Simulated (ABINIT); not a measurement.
## Diamond (Fd-3m, 2 atoms a cell): G0W0 in ABINIT against the exchange cutoff

How does the gap of Diamond (Fd-3m, 2 atoms a cell) converge in the exchange cutoff?

Program: ABINIT 10.8.3. Level of theory: LDA and many-body steps on it, plane waves. Results are calculated unless marked as measured.

## Step 1: The structure

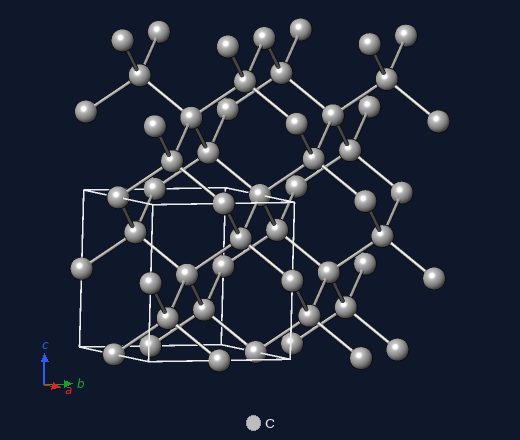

The starting structure, seen slightly off an axis (carbon light grey). 1×2×2 cells are drawn. This picture shows the conventional cell, with its axes. Some periodic images of atoms are drawn too.

The cell and positions come from the Crystallography Open Database and are kept as given unless a step says otherwise.

## Step 2: Screening, 6×6×6 mesh, 22 bands, screening to 130.6 eV

This step: ABINIT 10.8.3; RPA screening on LDA, plane waves, norm-conserving pseudopotentials.

The RPA dielectric matrix is built and inverted for each q.

File run.abi:

```
acell 3*1.0 Angstrom
rprim 
  -0.000000000000 1.783370000000 1.783370000000
  1.783370000000 -0.000000000000 1.783370000000
  1.783370000000 1.783370000000 0.000000000000
ntypat 1
znucl 6
natom 2
typat 1 1
xred 
  -0.000000000000 0.000000000000 0.000000000000
  0.250000000000 0.250000000000 0.250000000000
pp_dirpath "pseudos"
pseudos "C.upf"
ecut 37
ngkpt 6 6 6
nshiftk 1
shiftk 0 0 0
kptopt 1
chksymbreak 0
istwfk *1
occopt 1
irdwfk 1
optdriver 3
nband 22
ecuteps 4.8
inclvkb 2
awtr 1
symchi 1
indata_prefix "in"
outdata_prefix "out"
tmpdata_prefix "tmp"
```

Run with:

```
OMP_NUM_THREADS=1 mpirun -n 4 abinit run.abi > log
```

What it wrote:

```text
.Version 10.8.3 of ABINIT. v10.8.2 released Aug 2026.

 Symmetries : space group Fd -3 m (#227); Bravais cF (face-center cubic)
[... echo of the input left out ...]
== DATASET  1 ==================================================================
-   mpi_nproc: 4, omp_nthreads: 1 (-1 if OMP is not activated)

--- !DatasetInfo
iteration_state: {dtset: 1, }
dimensions: {natom: 2, nkpt: 16, mband: 22, nsppol: 1, nspinor: 1, nspden: 1, mpw: 869, }
cutoff_energies: {ecut:  37.0, pawecutdg:  -1.0, }
electrons: {nelect:   8.00000000E+00, charge:   0.00000000E+00, occopt:   1.00000000E+00, tsmear:   1.00000000E-02, }

 SCREENING: Calculation of the susceptibility and dielectric matrices

 Based on a program developped by R.W. Godby, V. Olevano, G. Onida, and L. Reining.
 Incorporated in ABINIT by V. Olevano, G.-M. Rignanese, and M. Torrent.
.Using double precision arithmetic ; gwpc =  8

[... cell and pseudopotentials left out ...]
--------------------------------------------------------------------------------

 ==== K-mesh for the wavefunctions ====
 Number of points in the irreducible wedge :    16
[... list of points left out ...]
 Together with 48 symmetry operations and time-reversal symmetry
 yields   216 points in the full Brillouin Zone.

 ==== Q-mesh for the screening function ====
 Number of points in the irreducible wedge :    16
[... list of points left out ...]
 Together with 48 symmetry operations and time-reversal symmetry
 yields   216 points in the full Brillouin Zone.

 setmesh: FFT mesh size selected  =    20x   20x   20
          total number of points  =         8000

 vcoul_init : cutoff-mode = AUXILIARY_FUNCTION
 q-points for optical limit:   1
     1)      0.000010    0.000020    0.000030

- screening: taking advantage of time-reversal symmetry
- Maximum band index for partially occupied states nbvw = 4
- Remaining bands to be divided among processors   nbcw = 18
- Number of bands treated by each node ~4

 Number of electrons calculated from density =    8.0000; Expected =    8.0000
 average of density, n =  0.104505
 r_s =    1.3170
 omega_plasma =   31.1835 [eV]

 calculating chi0 at frequencies [eV] :
  1    0.000000E+00    0.000000E+00
  2    0.000000E+00    3.118352E+01

--------------------------------------------------------------------------------
  q-point number  1        q = ( 0.000000, 0.000000, 0.000000) [r.l.u.]
--------------------------------------------------------------------------------
[... chi0 elements left out ...]
 For q-point:  0.000010 0.000020 0.000030
  dielectric constant =   5.8400
  dielectric constant without local fields =   6.2193

  Average fulfillment of the sum rule on Im[epsilon] for q-point    1 :     50.40  [%]
[... wings left out ...]
  q-point number  2        q = ( 0.166667, 0.000000, 0.000000) [r.l.u.]
--------------------------------------------------------------------------------
[... chi0 elements left out ...]
  Average fulfillment of the sum rule on Im[epsilon] for q-point    2 :     87.19  [%]

 [... 14 further q-points ...]
```

It took 6.5 s on 4 MPI ranks of Arm Neoverse N1, shared host; peak memory 0.34 GiB.

This step gave:

| Property | Result |
| --- | --- |
| ε∞ with local fields, on this mesh, along the program's q direction | 5.84 |
| the same without local fields | 6.219 |
| plasma frequency | 31.18 eV |
| plane waves in the screening matrix | 51 |

Local fields lower ε∞ by 6 %. On a Γ-centred mesh this coarse the value itself is usually too large, while a short band sum pulls it down.

## Step 3: 3.7 Ha

This step: G0W0 on LDA, plane waves, norm-conserving pseudopotentials.

run.abi: that of step 2 with these lines changed.

```diff
@@ -23,8 +23,17 @@
 irdwfk 1
-optdriver 3
+optdriver 4
 nband 22
+gwcalctyp 0
+ecutsigx 3.7
+symsigma 1
+nkptgw 2
+kptgw 
+  0.0000000000 0.0000000000 0.0000000000
+  0.3333333333 0.3333333333 0.0000000000
+bdgw 
+  2 7
+  3 6
 ecuteps 4.8
-inclvkb 2
-awtr 1
-symchi 1
+irdscr 1
+ppmodel 1
 indata_prefix "in"
```

What it wrote:

```text
.Version 10.8.3 of ABINIT. v10.8.2 released Aug 2026.

 Symmetries : space group Fd -3 m (#227); Bravais cF (face-center cubic)
[... echo of the input left out ...]
== DATASET  1 ==================================================================
-   mpi_nproc: 4, omp_nthreads: 1 (-1 if OMP is not activated)

--- !DatasetInfo
iteration_state: {dtset: 1, }
dimensions: {natom: 2, nkpt: 16, mband: 22, nsppol: 1, nspinor: 1, nspden: 1, mpw: 869, }
cutoff_energies: {ecut:  37.0, pawecutdg:  -1.0, }
electrons: {nelect:   8.00000000E+00, charge:   0.00000000E+00, occopt:   1.00000000E+00, tsmear:   1.00000000E-02, }

 SIGMA: Calculation of the GW corrections

 Based on a program developped by R.W. Godby, V. Olevano, G. Onida, and L. Reining.
 Incorporated in ABINIT by V. Olevano, G.-M. Rignanese, and M. Torrent.
.Using double precision arithmetic ; gwpc =  8

[... cell and pseudopotentials left out ...]
--------------------------------------------------------------------------------

 ==== K-mesh for the wavefunctions ====
 Number of points in the irreducible wedge :    16
[... list of points left out ...]
 Together with 48 symmetry operations and time-reversal symmetry
 yields   216 points in the full Brillouin Zone.

 ==== Q-mesh for screening function ====
 Number of points in the irreducible wedge :    16
[... list of points left out ...]
 Together with 48 symmetry operations and time-reversal symmetry
 yields   216 points in the full Brillouin Zone.

 vcoul_init : cutoff-mode = AUXILIARY_FUNCTION
 q-points for optical limit:   1
     1)      0.000010    0.000020    0.000030
 setmesh: FFT mesh size selected  =    20x   20x   20
          total number of points  =         8000

 Number of electrons calculated from density =    8.0000; Expected =    8.0000
 average of density, n =  0.104505
 r_s =    1.3170
 omega_plasma =   31.1835 [eV]

 === KS Band Gaps ===
  >>>> For spin  1
   Minimum direct gap =   5.5609 [eV], located at k-point      :   0.0000  0.0000  0.0000
   Fundamental gap    =   4.1619 [eV], Top of valence bands at :   0.0000  0.0000  0.0000
                                       Bottom of conduction at :   0.3333  0.3333  0.0000
 SIGMA fundamental parameters:
 PLASMON POLE MODEL  1
 number of plane-waves for SigmaX                   27
 number of plane-waves for SigmaC and W             27
 number of plane-waves for wavefunctions           869
 number of bands                                    22
 number of independent spin polarizations            1
 number of spinorial components                      1
 number of k-points in IBZ                          16
 number of q-points in IBZ                          16
 number of symmetry operations                      48
 number of k-points in BZ                          216
 number of q-points in BZ                          216
 number of frequencies for dSigma/dE                 9
 frequency step for dSigma/dE [eV]                0.25
 number of omega for Sigma on real axis              0
 max omega for Sigma on real axis  [eV]           0.00
 zcut for avoiding poles [eV]                     0.10

 EPSILON^-1 parameters (SCR file):
 dimension of the eps^-1 matrix on file             51
 dimension of the eps^-1 matrix used                27
 number of plane-waves for wavefunctions           869
 number of bands                                    22
 number of q-points in IBZ                          16
 number of frequencies                               2
 number of real frequencies                          1
 number of imag frequencies                          1

 matrix elements of self-energy operator (all in [eV])

 Perturbative Calculation

--- !SelfEnergy_ee
iteration_state: {dtset: 1, }
kpoint     : [   0.000,    0.000,    0.000, ]
spin       : 1
KS_gap     :    5.561
QP_gap     :    7.202
Delta_QP_KS:    1.641
data: !SigmaeeData |
     Band     E0 <VxcDFT>   SigX SigC(E0)      Z dSigC/dE  Sig(E)    E-E0       E
        2  10.035 -16.825 -18.281   2.402   0.836  -0.196 -16.033   0.791  10.826
        3  10.035 -16.825 -18.281   2.402   0.836  -0.196 -16.033   0.791  10.826
        4  10.035 -16.825 -18.281   2.402   0.836  -0.196 -16.033   0.791  10.826
        5  15.596 -15.621  -8.523  -4.197   0.838  -0.193 -13.189   2.432  18.028
        6  15.596 -15.621  -8.523  -4.197   0.838  -0.193 -13.189   2.432  18.028
        7  15.596 -15.621  -8.523  -4.197   0.838  -0.193 -13.189   2.432  18.028

--- !SelfEnergy_ee
iteration_state: {dtset: 1, }
kpoint     : [   0.333,    0.333,    0.000, ]
spin       : 1
KS_gap     :    9.488
QP_gap     :   11.164
Delta_QP_KS:    1.675
data: !SigmaeeData |
     Band     E0 <VxcDFT>   SigX SigC(E0)      Z dSigC/dE  Sig(E)    E-E0       E
        3   4.709 -15.944 -19.624   3.757   0.821  -0.218 -15.882   0.063   4.772
        4   4.709 -15.944 -19.624   3.757   0.821  -0.218 -15.882   0.063   4.772
        5  14.197 -14.412  -8.177  -4.180   0.846  -0.182 -12.674   1.738  15.935
        6  17.756 -13.422  -6.501  -4.915   0.846  -0.182 -11.725   1.697  19.453

== END DATASET(S) ==============================================================
================================================================================

 -outvars: echo values of variables after computation  --------
           etotal      0.0000000000E+00
            nband          22
             nkpt          16
          spgroup         227
 [... the other variables as echoed above ...]

 Calculation completed.
```

Wall time 2.2 s (4 MPI ranks); peak memory 0.09 GiB; 8.3 s of CPU time.

Numbers from this step:

```
G0W0 gap on the points computed              : 5.109 eV
starting gap on the mesh                     : 4.162 eV
k of the valence top                         : 0, 0, 0
k of the conduction bottom                   : 0.3333, 0.3333, 0
Z at the valence top                         : 0.836
Z at the conduction bottom                   : 0.846
least direct G0W0 gap on the computed points : 7.202 eV
```

## Step 4: 7.4 Ha

run.abi: that of step 3 with these lines changed.

```diff
@@ -26,3 +26,3 @@
 gwcalctyp 0
-ecutsigx 3.7
+ecutsigx 7.4
 symsigma 1
```

What it wrote:

```text
.Version 10.8.3 of ABINIT. v10.8.2 released Aug 2026.

 Symmetries : space group Fd -3 m (#227); Bravais cF (face-center cubic)
[... echo of the input left out ...]
== DATASET  1 ==================================================================
-   mpi_nproc: 4, omp_nthreads: 1 (-1 if OMP is not activated)

--- !DatasetInfo
iteration_state: {dtset: 1, }
dimensions: {natom: 2, nkpt: 16, mband: 22, nsppol: 1, nspinor: 1, nspden: 1, mpw: 869, }
cutoff_energies: {ecut:  37.0, pawecutdg:  -1.0, }
electrons: {nelect:   8.00000000E+00, charge:   0.00000000E+00, occopt:   1.00000000E+00, tsmear:   1.00000000E-02, }

 SIGMA: Calculation of the GW corrections

 Based on a program developped by R.W. Godby, V. Olevano, G. Onida, and L. Reining.
 Incorporated in ABINIT by V. Olevano, G.-M. Rignanese, and M. Torrent.
.Using double precision arithmetic ; gwpc =  8

[... cell and pseudopotentials left out ...]
--------------------------------------------------------------------------------

 ==== K-mesh for the wavefunctions ====
 Number of points in the irreducible wedge :    16
[... list of points left out ...]
 Together with 48 symmetry operations and time-reversal symmetry
 yields   216 points in the full Brillouin Zone.

 ==== Q-mesh for screening function ====
 Number of points in the irreducible wedge :    16
[... list of points left out ...]
 Together with 48 symmetry operations and time-reversal symmetry
 yields   216 points in the full Brillouin Zone.

 vcoul_init : cutoff-mode = AUXILIARY_FUNCTION
 q-points for optical limit:   1
     1)      0.000010    0.000020    0.000030
 setmesh: FFT mesh size selected  =    20x   20x   20
          total number of points  =         8000

 Number of electrons calculated from density =    8.0000; Expected =    8.0000
[...]
number of omega for Sigma on real axis              0
 max omega for Sigma on real axis  [eV]           0.00
 zcut for avoiding poles [eV]                     0.10

 EPSILON^-1 parameters (SCR file):
 dimension of the eps^-1 matrix on file             51
 dimension of the eps^-1 matrix used                51
 number of plane-waves for wavefunctions           869
 number of bands                                    22
 number of q-points in IBZ                          16
 number of frequencies                               2
 number of real frequencies                          1
 number of imag frequencies                          1

 matrix elements of self-energy operator (all in [eV])

 Perturbative Calculation

--- !SelfEnergy_ee
iteration_state: {dtset: 1, }
kpoint     : [   0.000,    0.000,    0.000, ]
spin       : 1
KS_gap     :    5.561
QP_gap     :    7.358
Delta_QP_KS:    1.797
data: !SigmaeeData |
     Band     E0 <VxcDFT>   SigX SigC(E0)      Z dSigC/dE  Sig(E)    E-E0       E
        2  10.035 -16.825 -19.110   2.258   0.833  -0.200 -16.848  -0.023  10.012
        3  10.035 -16.825 -19.110   2.258   0.833  -0.200 -16.848  -0.023  10.012
        4  10.035 -16.825 -19.110   2.258   0.833  -0.200 -16.848  -0.023  10.012
[...]
--- !SelfEnergy_ee
iteration_state: {dtset: 1, }
kpoint     : [   0.333,    0.333,    0.000, ]
spin       : 1
KS_gap     :    9.488
QP_gap     :   11.210
Delta_QP_KS:    1.722
data: !SigmaeeData |
     Band     E0 <VxcDFT>   SigX SigC(E0)      Z dSigC/dE  Sig(E)    E-E0       E
[...]
5  14.197 -14.412  -8.704  -4.203   0.843  -0.186 -13.143   1.269  15.466
        6  17.756 -13.422  -6.962  -4.925   0.844  -0.185 -12.127   1.295  19.051

== END DATASET(S) ==============================================================
================================================================================

 -outvars: echo values of variables after computation  --------
           etotal      0.0000000000E+00
            nband          22
             nkpt          16
          spgroup         227
 [... the other variables as echoed above ...]

 Calculation completed.
```

Run time: 2.4 s. Hardware: 4 MPI ranks; peak memory 0.09 GiB; 9.3 s of CPU time.

Numbers from this step:

* G0W0 gap on the points computed: 5.454 eV
* starting gap on the mesh: 4.162 eV
* k of the valence top: 0, 0, 0
* k of the conduction bottom: 0.3333, 0.3333, 0
* Z at the valence top: 0.833
* Z at the conduction bottom: 0.843
* least direct G0W0 gap on the computed points: 7.358 eV

[end of part 1 of 2]

[Paths, hosts, dates, memory and timing lines, banners, echoed tables and standing remarks are left out of the program output.]

[Logs are printed without paths, hosts, clocks, repeated set-up lines and the standing remarks that a program may print on its own settings, such as how far it seeks lower states.]

[Runs of the session that timed out or met a known fault of the program may be left out.]

[Hosts, paths, dates, database ids (printed as entryN), source tags and the programs' standing remarks are cut or masked in the printed files.]

[G0W0 gaps are taken among the corrected bands and points alone; a level outside them can change the order at an edge.]

[Where the unnamed code stands beside ABINIT at settings called matched, ABINIT's density can come from a denser mesh and the files from another edition; pairs whose starting gaps differed by over 0.03 eV were left out, so agreement reads better than it is.]
